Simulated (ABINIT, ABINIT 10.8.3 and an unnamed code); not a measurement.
## MoF6 (Im-3m): one GW calculation in two programs

Aim: repeat a many-body step on MoF6 (Im-3m) in a second program.

Method: LDA and many-body steps on it, plane waves, in ABINIT 10.8.3 and the unnamed code.

## Step 1: The structure

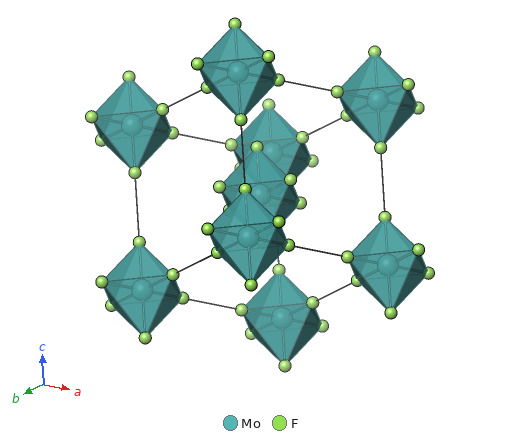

The starting structure, seen from a free direction (molybdenum teal, fluorine green). This picture shows the conventional cell, with its axes. Some periodic images of atoms are drawn too.

The cell and positions are those that the Materials Project relaxed with its own functionals (PBE, PBE+U or r2SCAN), kept fixed.

## Step 2: Empty states on the mesh, 2×2×2 mesh, 256 bands

This step: ABINIT 10.8.3; DFT, LDA, plane waves, norm-conserving pseudopotentials.

The sums over transitions need many empty states on a uniform mesh; this step solves for them.

run.abi reads:

```
acell 3*1.0 Angstrom
rprim 
  -3.167343216100 3.167343216100 3.167343216100
  3.167343216100 -3.167343216100 3.167343216100
  3.167343216100 3.167343216100 -3.167343216100
ntypat 2
znucl 42 9
natom 7
typat 1 2 2 2 2 2 2
xred 
  0.000000000000 0.000000000000 0.000000000000
  0.710671220000 0.710671220000 0.000000000000
  0.289328780000 0.289328780000 0.000000000000
  0.000000000000 0.289328780000 0.289328780000
  0.000000000000 0.710671220000 0.710671220000
  0.710671220000 0.000000000000 0.710671220000
  0.289328780000 0.000000000000 0.289328780000
pp_dirpath "pseudos"
pseudos "Mo.upf, F.upf"
ecut 36
ngkpt 2 2 2
nshiftk 1
shiftk 0 0 0
kptopt 1
chksymbreak 0
iscf -2
irdden 1
istwfk *1
nband 256
nbdbuf 22
tolwfr 1e-09
nstep 60
prtvol 0
indata_prefix "in"
outdata_prefix "out"
tmpdata_prefix "tmp"
```

On the command line:

```sh
$ OMP_NUM_THREADS=1 mpirun -n 4 abinit run.abi > log
```

Numbers of over 12 decimals in the logs are rounded to 6 here.

Log:

```text
.Version 10.8.3 of ABINIT. v10.8.2 released Aug 2026.

 Symmetries : space group Im -3 m (#229); Bravais cI (body-center cubic)
[... echo of the input left out ...]
== DATASET  1 ==================================================================
-   mpi_nproc: 4, omp_nthreads: 1 (-1 if OMP is not activated)
-    --> not optimal distribution: autoparal keyword recommended in input file <--

--- !DatasetInfo
iteration_state: {dtset: 1, }
dimensions: {natom: 7, nkpt: 3, mband: 256, nsppol: 1, nspinor: 1, nspden: 1, mpw: 8992, }
cutoff_energies: {ecut:  36.0, pawecutdg:  -1.0, }
[...]
2.87663    2.87663    2.95912    2.96866    2.96866    2.96866    2.98382    2.98383
   2.98383    3.02446    3.04020    3.04023    3.04118    3.06965    3.07155    3.07579
 prteigrs : prtvol=0 or 1, do not print more k-points.

== END DATASET(S) ==============================================================
================================================================================

 -outvars: echo values of variables after computation  --------
            nband         256
             nkpt           3
          spgroup         229
 [... the other variables as echoed above ...]

 Calculation completed.
```

It took 3.1 min on 4 MPI ranks of Arm Neoverse N1, shared host; peak memory 0.45 GiB.

This step gave:

| Quantity | Value |
| --- | --- |
| gap | 4.294 eV |
| k of the valence top | 0, 0, 0 |
| k of the conduction bottom | 0.5, 0, 0 |
| least direct gap | 4.374 eV |
| k points computed | 3 |
| lowest point of the top converged band, above the valence top | 79.5144 eV |

On this mesh the gap is 4.294 eV.

The density comes from a self-consistent run that is not shown.

## Step 3: Screening, 2×2×2 mesh, 112 bands, screening to 114.3 eV

The RPA dielectric matrix is built and inverted for each q.

This step: RPA screening on LDA, plane waves, norm-conserving pseudopotentials.

Edit run.abi of step 2 so:

```diff
@@ -25,10 +25,11 @@
 chksymbreak 0
-iscf -2
-irdden 1
 istwfk *1
-nband 256
-nbdbuf 22
-tolwfr 1e-09
-nstep 60
-prtvol 0
+occopt 1
+irdwfk 1
+optdriver 3
+nband 112
+ecuteps 4.2
+inclvkb 2
+awtr 1
+symchi 1
 indata_prefix "in"
```

Log:

```text
.Version 10.8.3 of ABINIT. v10.8.2 released Aug 2026.

 Symmetries : space group Im -3 m (#229); Bravais cI (body-center cubic)
[... echo of the input left out ...]
== DATASET  1 ==================================================================
-   mpi_nproc: 4, omp_nthreads: 1 (-1 if OMP is not activated)

--- !DatasetInfo
iteration_state: {dtset: 1, }
dimensions: {natom: 7, nkpt: 3, mband: 112, nsppol: 1, nspinor: 1, nspden: 1, mpw: 8992, }
cutoff_energies: {ecut:  36.0, pawecutdg:  -1.0, }
electrons: {nelect:   5.60000000E+01, charge:   0.00000000E+00, occopt:   1.00000000E+00, tsmear:   1.00000000E-02, }

 SCREENING: Calculation of the susceptibility and dielectric matrices

 Based on a program developped by R.W. Godby, V. Olevano, G. Onida, and L. Reining.
 Incorporated in ABINIT by V. Olevano, G.-M. Rignanese, and M. Torrent.
.Using double precision arithmetic ; gwpc =  8

[... cell and pseudopotentials left out ...]
--------------------------------------------------------------------------------

 ==== K-mesh for the wavefunctions ====
 Number of points in the irreducible wedge :     3
[... list of points left out ...]
 Together with 48 symmetry operations and time-reversal symmetry
 yields     8 points in the full Brillouin Zone.

 ==== Q-mesh for the screening function ====
 Number of points in the irreducible wedge :     3
[... list of points left out ...]
 Together with 48 symmetry operations and time-reversal symmetry
 yields     8 points in the full Brillouin Zone.

 setmesh: FFT mesh size selected  =    32x   32x   32
          total number of points  =        32768

 vcoul_init : cutoff-mode = AUXILIARY_FUNCTION
 q-points for optical limit:   1
     1)      0.000010    0.000020    0.000030

- screening: taking advantage of time-reversal symmetry
- Maximum band index for partially occupied states nbvw = 28
- Remaining bands to be divided among processors   nbcw = 84
- Number of bands treated by each node ~21

 Number of electrons calculated from density =   56.0000; Expected =   56.0000
 average of density, n =  0.065290
 r_s =    1.5406
 omega_plasma =   24.6478 [eV]

 calculating chi0 at frequencies [eV] :
  1    0.000000E+00    0.000000E+00
  2    0.000000E+00    2.464783E+01

--------------------------------------------------------------------------------
  q-point number  1        q = ( 0.000000, 0.000000, 0.000000) [r.l.u.]
--------------------------------------------------------------------------------
[... chi0 elements left out ...]
 For q-point:  0.000010 0.000020 0.000030
  dielectric constant =   1.9783
  dielectric constant without local fields =   2.8802

  Average fulfillment of the sum rule on Im[epsilon] for q-point    1 :     40.49  [%]
[... wings left out ...]
  q-point number  2        q = ( 0.500000, 0.000000, 0.000000) [r.l.u.]
--------------------------------------------------------------------------------
[... chi0 elements left out ...]
  Average fulfillment of the sum rule on Im[epsilon] for q-point    2 :     46.22  [%]

 [... 1 further q-points ...]
```

It took 34 s on 4 MPI ranks; peak memory 1 GiB; 2.3 min of CPU time.

This step gave:

```yaml
eps_infinity_with_local_fields_on_this_mesh_along_the_program_s_q_direction: 1.978
the_same_without_local_fields: 2.880
plasma_frequency: 24.65 eV
plane_waves_in_the_screening_matrix: 369
```

Local fields lower ε∞ by 31 %. On a Γ-centred mesh this coarse the value itself is usually too large, while a short band sum pulls it down.

## Step 4: ABINIT, norm-conserving, Godby-Needs plasmon pole

The self-energy is evaluated for the states that the input lists, and the levels follow from it, in one-shot runs by the linearised quasiparticle equation.

This step: G0W0 on LDA, plane waves, norm-conserving pseudopotentials.

Edit run.abi of step 3 so:

```diff
@@ -28,8 +28,17 @@
 irdwfk 1
-optdriver 3
+optdriver 4
 nband 112
+gwcalctyp 0
+ecutsigx 36
+symsigma 1
+nkptgw 2
+kptgw 
+  0.0000000000 0.0000000000 0.0000000000
+  0.5000000000 0.0000000000 0.0000000000
+bdgw 
+  26 31
+  27 30
 ecuteps 4.2
-inclvkb 2
-awtr 1
-symchi 1
+irdscr 1
+ppmodel 1
 indata_prefix "in"
```

Log:

```text
.Version 10.8.3 of ABINIT. v10.8.2 released Aug 2026.

 Symmetries : space group Im -3 m (#229); Bravais cI (body-center cubic)
[... echo of the input left out ...]
== DATASET  1 ==================================================================
-   mpi_nproc: 4, omp_nthreads: 1 (-1 if OMP is not activated)

--- !DatasetInfo
iteration_state: {dtset: 1, }
dimensions: {natom: 7, nkpt: 3, mband: 112, nsppol: 1, nspinor: 1, nspden: 1, mpw: 8992, }
cutoff_energies: {ecut:  36.0, pawecutdg:  -1.0, }
electrons: {nelect:   5.60000000E+01, charge:   0.00000000E+00, occopt:   1.00000000E+00, tsmear:   1.00000000E-02, }

 SIGMA: Calculation of the GW corrections

 Based on a program developped by R.W. Godby, V. Olevano, G. Onida, and L. Reining.
 Incorporated in ABINIT by V. Olevano, G.-M. Rignanese, and M. Torrent.
.Using double precision arithmetic ; gwpc =  8

[... cell and pseudopotentials left out ...]
--------------------------------------------------------------------------------

 ==== K-mesh for the wavefunctions ====
 Number of points in the irreducible wedge :     3
[... list of points left out ...]
 Together with 48 symmetry operations and time-reversal symmetry
 yields     8 points in the full Brillouin Zone.

 ==== Q-mesh for screening function ====
 Number of points in the irreducible wedge :     3
[... list of points left out ...]
 Together with 48 symmetry operations and time-reversal symmetry
 yields     8 points in the full Brillouin Zone.

 vcoul_init : cutoff-mode = AUXILIARY_FUNCTION
 q-points for optical limit:   1
     1)      0.000010    0.000020    0.000030
 setmesh: FFT mesh size selected  =    45x   45x   45
          total number of points  =        91125

 Number of electrons calculated from density =   56.0000; Expected =   56.0000
 average of density, n =  0.065290
 r_s =    1.5406
 omega_plasma =   24.6478 [eV]

 === KS Band Gaps ===
  >>>> For spin  1
   Minimum direct gap =   4.3739 [eV], located at k-point      :   0.5000  0.0000  0.0000
   Fundamental gap    =   4.2937 [eV], Top of valence bands at :   0.0000  0.0000  0.0000
                                       Bottom of conduction at :   0.5000  0.0000  0.0000
 SIGMA fundamental parameters:
 PLASMON POLE MODEL  1
 number of plane-waves for SigmaX                 8781
 number of plane-waves for SigmaC and W            369
 number of plane-waves for wavefunctions          8781
 number of bands                                   112
 number of independent spin polarizations            1
 number of spinorial components                      1
 number of k-points in IBZ                           3
 number of q-points in IBZ                           3
 number of symmetry operations                      48
 number of k-points in BZ                            8
 number of q-points in BZ                            8
 number of frequencies for dSigma/dE                 9
 frequency step for dSigma/dE [eV]                0.25
 number of omega for Sigma on real axis              0
 max omega for Sigma on real axis  [eV]           0.00
 zcut for avoiding poles [eV]                     0.10

 EPSILON^-1 parameters (SCR file):
 dimension of the eps^-1 matrix on file            369
 dimension of the eps^-1 matrix used               369
 number of plane-waves for wavefunctions          8781
 number of bands                                   112
 number of q-points in IBZ                           3
 number of frequencies                               2
 number of real frequencies                          1
 number of imag frequencies                          1

 matrix elements of self-energy operator (all in [eV])

 Perturbative Calculation

--- !SelfEnergy_ee
iteration_state: {dtset: 1, }
kpoint     : [   0.000,    0.000,    0.000, ]
spin       : 1
KS_gap     :    4.409
QP_gap     :    8.907
Delta_QP_KS:    4.498
data: !SigmaeeData |
     Band     E0 <VxcDFT>   SigX SigC(E0)      Z dSigC/dE  Sig(E)    E-E0       E
       26  -4.388 -22.745 -29.804   5.409   0.775  -0.290 -24.024  -1.279  -5.667
       27  -4.388 -22.745 -29.804   5.409   0.775  -0.290 -24.024  -1.279  -5.667
       28  -4.388 -22.745 -29.804   5.409   0.775  -0.290 -24.024  -1.279  -5.667
       29   0.022 -20.820 -15.337  -1.645   0.838  -0.193 -17.602   3.219   3.240
       30   0.022 -20.820 -15.337  -1.645   0.838  -0.193 -17.602   3.219   3.240
       31   0.022 -20.820 -15.337  -1.645   0.838  -0.193 -17.602   3.219   3.240

--- !SelfEnergy_ee
iteration_state: {dtset: 1, }
kpoint     : [   0.500,    0.000,    0.000, ]
spin       : 1
KS_gap     :    4.374
QP_gap     :    8.857
Delta_QP_KS:    4.483
data: !SigmaeeData |
     Band     E0 <VxcDFT>   SigX SigC(E0)      Z dSigC/dE  Sig(E)    E-E0       E
       27  -4.486 -22.514 -29.573   5.387   0.775  -0.290 -23.810  -1.296  -5.782
       28  -4.468 -22.582 -29.653   5.403   0.775  -0.290 -23.875  -1.292  -5.760
       29  -0.094 -20.416 -14.915  -1.704   0.840  -0.190 -17.225   3.190   3.096
       30  -0.093 -20.407 -14.915  -1.704   0.840  -0.190 -17.224   3.183   3.089

== END DATASET(S) ==============================================================
================================================================================

 -outvars: echo values of variables after computation  --------
           etotal      0.0000000000E+00
            nband         112
             nkpt           3
          spgroup         229
 [... the other variables as echoed above ...]

 Calculation completed.
```

Run time: 18 s. Hardware: 4 MPI ranks; peak memory 0.88 GiB.

This step gave:

* G0W0 gap on the points computed: 8.756 eV
* starting gap on the mesh: 4.294 eV
* k of the valence top: 0, 0, 0
* k of the conduction bottom: 0.5, 0, 0
* Z at the valence top: 0.775
* Z at the conduction bottom: 0.84
* least direct G0W0 gap on the computed points: 8.849 eV

The gap on the mesh goes from 4.29 eV to 8.76 eV, a correction of +4.46 eV.

## Step 5: Screening, 2×2×2 mesh, 112 bands, screening to 114.3 eV

This step: RPA screening on LDA, plane waves, norm-conserving pseudopotentials.

Edit run.abi of step 4 so:

```diff
@@ -28,17 +28,14 @@
 irdwfk 1
-optdriver 4
+optdriver 3
 nband 112
-gwcalctyp 0
-ecutsigx 36
-symsigma 1
-nkptgw 2
-kptgw 
-  0.0000000000 0.0000000000 0.0000000000
-  0.5000000000 0.0000000000 0.0000000000
-bdgw 
-  26 31
-  27 30
 ecuteps 4.2
-irdscr 1
-ppmodel 1
+inclvkb 2
+awtr 1
+symchi 1
+gwcalctyp 2
+nfreqre 16
+freqremax 40 eV
+nfreqim 8
+spmeth 1
+nomegasf 120
 indata_prefix "in"
```

Log:

```text
.Version 10.8.3 of ABINIT. v10.8.2 released Aug 2026.

 Symmetries : space group Im -3 m (#229); Bravais cI (body-center cubic)
[... echo of the input left out ...]
== DATASET  1 ==================================================================
-   mpi_nproc: 4, omp_nthreads: 1 (-1 if OMP is not activated)

--- !DatasetInfo
iteration_state: {dtset: 1, }
dimensions: {natom: 7, nkpt: 3, mband: 112, nsppol: 1, nspinor: 1, nspden: 1, mpw: 8992, }
cutoff_energies: {ecut:  36.0, pawecutdg:  -1.0, }
electrons: {nelect:   5.60000000E+01, charge:   0.00000000E+00, occopt:   1.00000000E+00, tsmear:   1.00000000E-02, }

 SCREENING: Calculation of the susceptibility and dielectric matrices

 Based on a program developped by R.W. Godby, V. Olevano, G. Onida, and L. Reining.
 Incorporated in ABINIT by V. Olevano, G.-M. Rignanese, and M. Torrent.
.Using double precision arithmetic ; gwpc =  8

[... cell and pseudopotentials left out ...]
--------------------------------------------------------------------------------

 ==== K-mesh for the wavefunctions ====
 Number of points in the irreducible wedge :     3
[... list of points left out ...]
 Together with 48 symmetry operations and time-reversal symmetry
 yields     8 points in the full Brillouin Zone.

 ==== Q-mesh for the screening function ====
 Number of points in the irreducible wedge :     3
[... list of points left out ...]
 Together with 48 symmetry operations and time-reversal symmetry
 yields     8 points in the full Brillouin Zone.

 setmesh: FFT mesh size selected  =    32x   32x   32
          total number of points  =        32768

 vcoul_init : cutoff-mode = AUXILIARY_FUNCTION
 q-points for optical limit:   1
     1)      0.000010    0.000020    0.000030

- screening: taking advantage of time-reversal symmetry
- Maximum band index for partially occupied states nbvw = 28
- Remaining bands to be divided among processors   nbcw = 84
- Number of bands treated by each node ~21

 Number of electrons calculated from density =   56.0000; Expected =   56.0000
 average of density, n =  0.065290
 r_s =    1.5406
 omega_plasma =   24.6478 [eV]

 calculating chi0 at frequencies [eV] :
  1    0.000000E+00    0.000000E+00
  2    2.666667E+00    0.000000E+00
  3    5.333333E+00    0.000000E+00
[...]
23    0.000000E+00    6.277372E+01
 24    0.000000E+00    8.838609E+01

--------------------------------------------------------------------------------
  q-point number  1        q = ( 0.000000, 0.000000, 0.000000) [r.l.u.]
--------------------------------------------------------------------------------
[... chi0 elements left out ...]
  [... further frequencies ...]

 No. of calculated frequencies >  15, stop printing
 For q-point:  0.000010 0.000020 0.000030
  dielectric constant =   1.9813
  dielectric constant without local fields =   2.8933

  Average fulfillment of the sum rule on Im[epsilon] for q-point    1 :     40.49  [%]
[... wings left out ...]
  q-point number  2        q = ( 0.500000, 0.000000, 0.000000) [r.l.u.]
--------------------------------------------------------------------------------
[... chi0 elements left out ...]
  [... further frequencies ...]

 No. of calculated frequencies >  15, stop printing
  Average fulfillment of the sum rule on Im[epsilon] for q-point    2 :     46.23  [%]

 [... 1 further q-points ...]
```

Run time: 47 s. Hardware: 4 MPI ranks; peak memory 1.9 GiB; 3.1 min of CPU time.

This step gave:

| Item | Value |
| --- | --- |
| ε∞ with local fields, on this mesh, along the program's q direction | 1.981 |
| the same without local fields | 2.893 |
| plasma frequency | 24.65 eV |
| plane waves in the screening matrix | 369 |

(Part 1 of 2 ends here.)

[Paths, hosts, dates, memory and timing lines, banners, echoed tables and standing remarks are left out of the program output.]

[Logs are printed without paths, hosts, clocks, repeated set-up lines and the standing remarks that a program may print on its own settings, such as how far it seeks lower states.]

[Runs of the session that timed out or met a known fault of the program may be left out.]

[Hosts, paths, dates, database ids (printed as entryN), source tags and the programs' standing remarks are cut or masked in the printed files.]

[G0W0 gaps are taken among the corrected bands and points alone; a level outside them can change the order at an edge.]

[Where the unnamed code stands beside ABINIT at settings called matched, ABINIT's density can come from a denser mesh and the files from another edition; pairs whose starting gaps differed by over 0.03 eV were left out, so agreement reads better than it is.]
